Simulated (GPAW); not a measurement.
**F K-edge XANES of KCrF3 (P4/mmm)**

Aim: the dependence of the F K near-edge features of KCrF3 (P4/mmm) on volume.

Calculated with GPAW 26.7.0; X-ray absorption from dipole matrix elements to empty bands, plane-wave PAW LDA.

**1. Starting point**

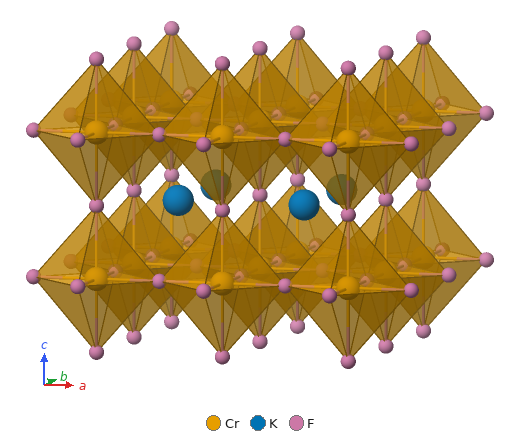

Start, viewed slightly off an axis; chromium orange, potassium blue, fluorine pink. 2×2×1 cells are drawn. Some periodic images of atoms are drawn too.

Structure file:

```xyz
5
Lattice="4.0936 0.0000 0.0000 0.0000 4.0936 0.0000 0.0000 0.0000 4.6006" Properties=species:S:1:pos:R:3 pbc="T T T"
Cr    0.0000    0.0000    0.0000
K     2.0468    2.0468    2.3003
F     2.0468    0.0000    0.0000
F     0.0000    2.0468    0.0000
F     0.0000    0.0000    2.3003
```

**2. The field without a hole**

A plain self-consistent run shows whether there is a gap and which moments survive; both decide the set-up of the core-hole run.

File scf.py:

```python
import numpy as np
from ase import Atoms
from ase.parallel import parprint, paropen
from gpaw import GPAW, PW, FermiDirac, Mixer, MixerDif, setup_paths
from gpaw.test import gen
setup_paths.insert(0, '.')
gen('F', name='nch1s', xcname='LDA', corehole=(1, 0, 0), write_xml=True)
from gpaw.mpi import world
world.barrier()

atoms = Atoms('CrKF3',
    cell=[[4.09361, 0, 0],
     [0, 4.09361, 0],
     [0, 0, 4.600637]],
    scaled_positions=[[0, 0, 0],
     [0.5, 0.5, 0.5],
     [0.5, 0, 0],
     [0, 0.5, 0],
     [0, 0, 0.5]],
    magmoms=[3.0, 0.0, 0.0, 0.0, 0.0],
    pbc=True)
atoms.calc = calc = GPAW(legacy_gpaw=True, mode=PW(500), xc='LDA', setups={2: 'nch1s'},
    kpts={'size': (5, 5, 5), 'gamma': True}, occupations=FermiDirac(0.05),
    charge=0, mixer=MixerDif(0.05, 8, 50), maxiter=150,
    convergence={'density': 0.0001}, txt='scf.txt')
energy = atoms.get_potential_energy() + calc.get_reference_energy()
ef = calc.get_fermi_level()
out = dict(energy=energy, fermi=ef, forces=atoms.get_forces().tolist(), magmoms=atoms.get_magnetic_moments().tolist())
parprint(f'all-electron energy {energy:.4f} eV, Fermi level {ef:.4f} eV')
ev = np.array([[calc.get_eigenvalues(k, s) for k in range(len(calc.get_ibz_k_points()))] for s in range(calc.get_number_of_spins())])
out['homo'], out['lumo'], out['counts'] = ev[ev < ef].max(), ev[ev > ef].min(), sorted(set((ev < ef).sum((0, 2)).tolist()))
out['filled'] = (ev[:, 0] < ef).sum(1).tolist()
import json
with paropen('out.json', 'w') as f:
    json.dump(out, f)
```

Run with:

```bash
> OMP_NUM_THREADS=1 mpirun -n 2 gpaw python scf.py
```

Numbers of over 12 decimals in the logs are rounded to 6 here.

What it wrote:

```text
Input parameters:
  convergence: {density: 0.0001}
  kpts: {gamma: True,
         size: (5, 5, 5)}
  maxiter: 150
  mixer: {backend: pulay,
          beta: 0.05,
          method: difference,
          nmaxold: 8,
          weight: 50}
  mode: {ecut: 500.0,
         name: pw}
  occupations: {fixmagmom: False,
                name: fermi-dirac,
                width: 0.05}
  setups: {2: nch1s}

Initialize ...

[... PAW data sets ...]

Reference energy: -52964.229720  # eV

Spin-polarized calculation.
Initial magnetic moment: 3.000000

[... convergence settings ...]
Symmetries present (total): 8
  [... symmetry matrices ...]

125 k-points: 5 x 5 x 5 Monkhorst-Pack grid
27 k-points in the irreducible part of the Brillouin zone
       k-points in crystal coordinates                weights
   0:     0.00000000    0.00000000    0.00000000          1/125
   1:     0.00000000    0.00000000    0.20000000          2/125
   2:     0.00000000    0.00000000    0.40000000          2/125
   3:     0.00000000    0.20000000    0.00000000          2/125
   4:     0.00000000    0.20000000    0.20000000          4/125
   5:     0.00000000    0.20000000    0.40000000          4/125
   6:     0.00000000    0.40000000    0.00000000          2/125
   7:     0.00000000    0.40000000    0.20000000          4/125
   8:     0.00000000    0.40000000    0.40000000          4/125
   9:     0.20000000    0.00000000    0.00000000          2/125
          ...
  26:     0.40000000    0.40000000    0.40000000          8/125

Wave functions: Plane wave expansion
  Cutoff energy: 500.000 eV
  Number of coefficients (min, max): 1942, 1981
  Pulay-stress correction: 0.000000 eV/Ang^3 (de/decut=0.000000)
  Using FFTW library
  Wavefunction extrapolation:
    Improved wavefunction reuse through dual PAW basis

Occupation numbers: Fermi-Dirac:
  width: 0.0500  # eV

Eigensolver
   Davidson(niter=2)

Densities:
  Coarse grid: 24*24*24 grid
  Fine grid: 48*48*48 grid
  Total Charge: 0.000000

Density mixing:
  Method: difference
  Backend: pulay
  Linear mixing parameter: 0.05
  old densities: 8
  Width of damping distribution: 1.1
  Damping of long wavelength oscillations: 50

[... Hamiltonian set-up ...]
Number of atoms: 5
Number of atomic orbitals: 26
Number of bands in calculation: 26
Number of valence electrons: 36
Bands to converge: occupied

... initialized

Initializing position-dependent things.

Density initialized from atomic densities
Creating initial wave functions:
  26 bands from LCAO basis set

Positions:
   0 Cr     0.000000    0.000000    0.000000    ( 0.0000,  0.0000,  3.0000)
   1 K      2.046805    2.046805    2.300318    ( 0.0000,  0.0000,  0.0000)
   2 F      2.046805    0.000000    0.000000    ( 0.0000,  0.0000,  0.0000)
   3 F      0.000000    2.046805    0.000000    ( 0.0000,  0.0000,  0.0000)
   4 F      0.000000    0.000000    2.300318    ( 0.0000,  0.0000,  0.0000)

Unit cell:
           periodic     x           y           z      points  spacing
  1. axis:    yes    4.093610    0.000000    0.000000    24     0.1706
  2. axis:    yes    0.000000    4.093610    0.000000    24     0.1706
  3. axis:    yes    0.000000    0.000000    4.600637    24     0.1917

  Lengths:   4.093610   4.093610   4.600637
  Angles:   90.000000  90.000000  90.000000

Effective grid spacing dv^(1/3) = 0.1773

iter:   1   -30.844476                   +2.9941
iter:   2   -31.265158   -1.17  -1.26    +3.6982
iter:   3   -30.420422   -1.09  -1.28    +4.0021
iter:   4   -30.313245   -1.73  -1.46    +3.9986
iter:   5   -30.345036   -1.45  -1.54    +4.0012
iter:   6   -30.378591   -1.26  -1.88    +3.9993
iter:   7   -30.237792   -1.91  -1.91    +4.0072
iter:   8   -30.238373   -1.93  -2.04    +3.9973
iter:   9   -30.238037c  -3.53  -2.68    +3.9997
iter:  10   -30.238511c  -3.68  -2.78    +3.9999
iter:  11   -30.238252c  -3.29  -2.81    +4.0000
iter:  12   -30.236693c  -4.15  -2.93    +4.0000
iter:  13   -30.236547c  -4.31  -3.24    +4.0000
iter:  14   -30.236530c  -4.98  -3.45    +4.0000
iter:  15   -30.236481c  -4.75  -3.68    +4.0000
iter:  16   -30.236479c  -5.61  -3.86    +4.0000
iter:  17   -30.236476c  -5.82  -3.90    +4.0000
iter:  18   -30.236488c  -5.89  -4.03c   +4.0000
iter:  19   -30.236484c  -6.08  -4.22c   +4.0000
iter:  20   -30.236502c  -5.80  -4.12c   +4.0000
iter:  21   -30.236520c  -6.32  -4.26c   +4.0000
iter:  22   -30.236501c  -6.06  -4.16c   +4.0000
iter:  23   -30.236507c  -6.18  -4.32c   +4.0000
iter:  24   -30.236504c  -6.77  -4.31c   +4.0000
iter:  25   -30.236509c  -7.19  -4.83c   +4.0000
iter:  26   -30.236507c  -7.61c -5.12c   +4.0000

Converged after 26 iterations.

Dipole moment: (0.000000, 0.000000, 0.000000) |e|*Ang

Total magnetic moment: (0.000000, 0.000000, 4.000000)
Local magnetic moments:
   0 Cr ( 0.000000,  0.000000,  3.488264)
   1 K  ( 0.000000,  0.000000,  0.000851)
   2 F  ( 0.000000,  0.000000,  0.020467)
   3 F  ( 0.000000,  0.000000,  0.020467)
   4 F  ( 0.000000,  0.000000,  0.015746)

Energy contributions relative to reference atoms: (reference = -52964.229720)

Kinetic:        +10.003690
Potential:      -13.946486
External:        +0.000000
XC:             -26.370808
Entropy (-ST):   -0.012786
Local:           +0.083491
SIC:             +0.000000
--------------------------
Free energy:    -30.242900
Extrapolated:   -30.236507

Spin contamination: 0.026550 electrons
Showing only first 2 kpts
                      Up                     Down
 Kpt  Band  Eigenvalues  Occupancy  Eigenvalues  Occupancy
  0    16      2.66146    1.00000      5.36598    0.00000
  0    17      2.77503    1.00000      5.81305    0.00000
  0    18      2.77503    1.00000      5.88677    0.00000
  0    19      3.40671    1.00000      5.88677    0.00000

  1    16      2.66607    1.00000      5.82691    0.00000
  1    17      2.89023    1.00000      5.95793    0.00000
  1    18      2.89023    1.00000      6.00984    0.00000
  1    19      3.73769    1.00000      6.00984    0.00000

Fermi level: 4.47453

No gap
No difference between direct/indirect transitions

Forces in eV/Ang:
  0 Cr   -0.00000    0.00000    0.00000
  1 K     0.00000    0.00000    0.00000
  2 F    -0.00000    0.00000    0.00000
  3 F     0.00000    0.00000    0.00000
  4 F     0.00000    0.00000    0.00000
Scalar-relativistic atomic LDA calculation for F (Fluorine, Z=9)
Core hole in 1s state (1s occupation: 2.0)
300 radial gridpoints.
|------------------------------------------------|
|------------------------------------------------|
[... the atom generator's iteration count ...]

Energy contributions:
-------------------------
Kinetic:      +98.924702
XC:            -9.628727
Potential:   -188.480882
-------------------------
Total:        -99.184907

state      eigenvalue         ekin         rmax
-----------------------------------------------
1s^2.0 :   -24.213779    36.855229        0.115
2s^2.0 :    -1.089490     4.159703        0.767
2p^5.0 :    -0.415007     3.378968        0.703
-----------------------------------------------
(units: Bohr and Hartree)

Generating PAW setup
Kinetic energy of the core from tauc = 73.784289
Cutoffs:
rc(s)=1.200
rc(p)=1.200
rc(d)=1.200
rc(vbar)=1.080
rc(comp)=1.200
rc(nct)=1.200

Kinetic energy of the core states: 73.710458
Charge: 0.0
Core electrons: 2.0
Valence electrons: 7.0
Pseudo-core charge: 0.000387
Shape function alpha=6.944
Pseudo-electron charge 6.013308
state    eigenvalue         norm
--------------------------------
2s(2) :    -1.089490     1.062936
*s    :    -0.089490
2p(5) :    -0.415007     0.777410
*p    :     0.584993
*d    :     0.000000
--------------------------------

Diagonalizing with gridspacing h=0.050

state   all-electron     PAW
-------------------------------
2s:      -1.089490    -1.091166
2p:      -0.415007    -0.417133
*d:                    0.051257
*f:                    0.077758
-------------------------------
all-electron energy -52994.4662 eV, Fermi level 4.4745 eV
```

Run time: 40 s. Hardware: 2 MPI ranks of Arm Neoverse V2, shared host; peak memory 0.25 GiB.

The mesh shows no gap, so the system is treated as a metal and the core electron is put at the Fermi level (neutral cell).

Site moments (μB): 3.49, 0.00, 0.02, 0.02, 0.02.

**3. Reference energy of the supercell**

The photon energy needs a difference of total energies, so the cell and mesh of the coming hole run are first run without a hole.

scf.py, as its differences from that of step 2:

```diff
@@ -10,15 +10,20 @@
 
-atoms = Atoms('CrKF3',
-    cell=[[4.09361, 0, 0],
-     [0, 4.09361, 0],
-     [0, 0, 4.600637]],
+atoms = Atoms('Cr2K2F6',
+    cell=[[-4.09361, 4.09361, 0],
+     [-4.09361, -4.09361, 0],
+     [4.09361, 0, 4.600637]],
     scaled_positions=[[0, 0, 0],
-     [0.5, 0.5, 0.5],
-     [0.5, 0, 0],
-     [0, 0.5, 0],
-     [0, 0, 0.5]],
-    magmoms=[3.0, 0.0, 0.0, 0.0, 0.0],
+     [0.5, 0.5, 0],
+     [0.25, 0.75, 0.5],
+     [0.75, 0.25, 0.5],
+     [0.75, 0.75, 0],
+     [0.25, 0.25, 0],
+     [0.25, 0.75, 0],
+     [0.75, 0.25, 0],
+     [0.25, 0.25, 0.5],
+     [0.75, 0.75, 0.5]],
+    magmoms=[3.0, 3.0, 0.0, 0.0, 0.0, 0.0, 0.0, 0.0, 0.0, 0.0],
     pbc=True)
-atoms.calc = calc = GPAW(legacy_gpaw=True, mode=PW(500), xc='LDA', setups={2: 'nch1s'},
-    kpts={'size': (5, 5, 5), 'gamma': True}, occupations=FermiDirac(0.05),
+atoms.calc = calc = GPAW(legacy_gpaw=True, mode=PW(500), xc='LDA', setups={4: 'nch1s'},
+    kpts={'size': (4, 4, 4), 'gamma': True}, occupations=FermiDirac(0.1),
     charge=0, mixer=MixerDif(0.05, 8, 50), maxiter=150,
```

What it wrote:

```text
Input parameters:
  convergence: {density: 0.0001}
  kpts: {gamma: True,
         size: (4, 4, 4)}
  maxiter: 150
  mixer: {backend: pulay,
          beta: 0.05,
          method: difference,
          nmaxold: 8,
          weight: 50}
  mode: {ecut: 500.0,
         name: pw}
  occupations: {fixmagmom: False,
                name: fermi-dirac,
                width: 0.1}
  setups: {4: nch1s}

Initialize ...

[...]
<dir> UserWarning: Initial realspace grid (30,30,32) inconsistent with symmetries.
  warnings.warn(
<dir> UserWarning: Using symmetrized grid: (32,32,32).

  warnings.warn('Using symmetrized grid: ({},{},{}).\n'.format(*N_c))
<dir> UserWarning: Initial realspace grid (30,30,32) inconsistent with symmetries.
  warnings.warn(
<dir> UserWarning: Using symmetrized grid: (32,32,32).

  warnings.warn('Using symmetrized grid: ({},{},{}).\n'.format(*N_c))
all-electron energy -105988.9481 eV, Fermi level 4.4025 eV
[key lines of the parts left out:]
Converged after 37 iterations.
Dipole moment: (-0.000002, -0.000000, -0.000000) |e|*Ang
Free energy:    -60.521820
Fermi level: 4.40248
```

It took 2.4 min on 2 MPI ranks; peak memory 0.38 GiB; 4.9 min of CPU time.

Reference energy: -105988.948 eV with the cores included.

[end of part 1 of 3]

[Banner, clock and machine lines of the logs are left out without a mark of their own.]

[Logs are printed without paths, hosts, clocks, repeated set-up lines and the standing remarks that a program may print on its own settings, such as how far it seeks lower states.]

[Hosts, paths, dates, database ids (printed as entryN), source tags and the programs' standing remarks are cut or masked in the printed files.]

[Lists of maxima count a maximum above −3 eV only where it reaches 4 % of the highest in the window and stands out from its surroundings by 2 % of it (1.5 % where it reaches 55 %); shoulders and weaker maxima are passed over, and of the rest the first, up to two pre-edge ones and the few strongest are named.]
